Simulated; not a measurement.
# ⁷Li MAS spectrum of paramagnetic Li₂MnF₅ at two spinning rates

Li₂MnF₅ (space group C2/c, No. 15). Each Mn ion has spin 2; the little of its spin density that sits at the other nuclei shifts their NMR lines. That density was computed with PBEsol (U = 3.9 eV on Mn), relaxed atoms and all moments parallel, and scaled down to the polarisation that a field gives above the ordering temperature, as S(S + 1)/(T − θ), with θ set to zero, which leaves the size of the shifts rough. The spread of the sidebands comes from the dipole fields of the ions. The spectra are drawn for 4.7 T (77.8 MHz) and 330 K, with lines of a set width; real ones are often much broader and then run together.

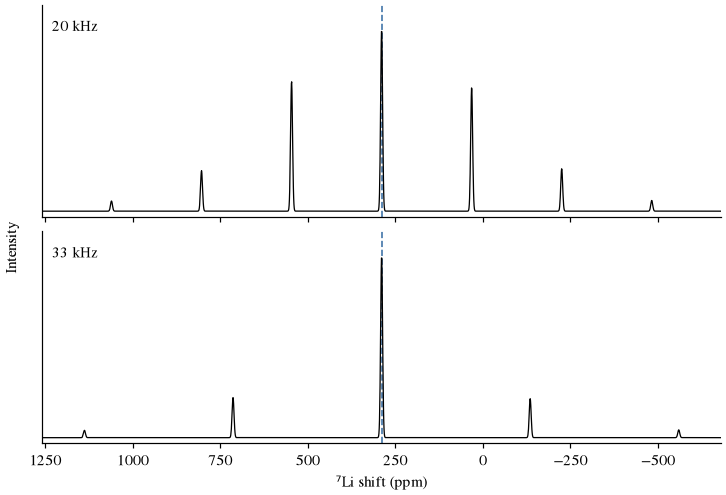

The isotropic line stands at 289 ppm (dashed) in both spectra. All others are sidebands, 257 ppm apart at 20 kHz and 424 ppm at 33 kHz, so they move when the rate changes and give themselves away. Faster spinning also leaves fewer of them. Orbital shifts and those from an anisotropic g aren't included. Quadrupolar couplings are left out too.

Run time: 28 s on 4 threads of Arm Neoverse V2, shared host (SCF and fields at the nuclei, PBEsol+U, spin-polarised, Li2MnF5, 16 atoms, k-mesh 6×6×4, cutoff 420 eV).
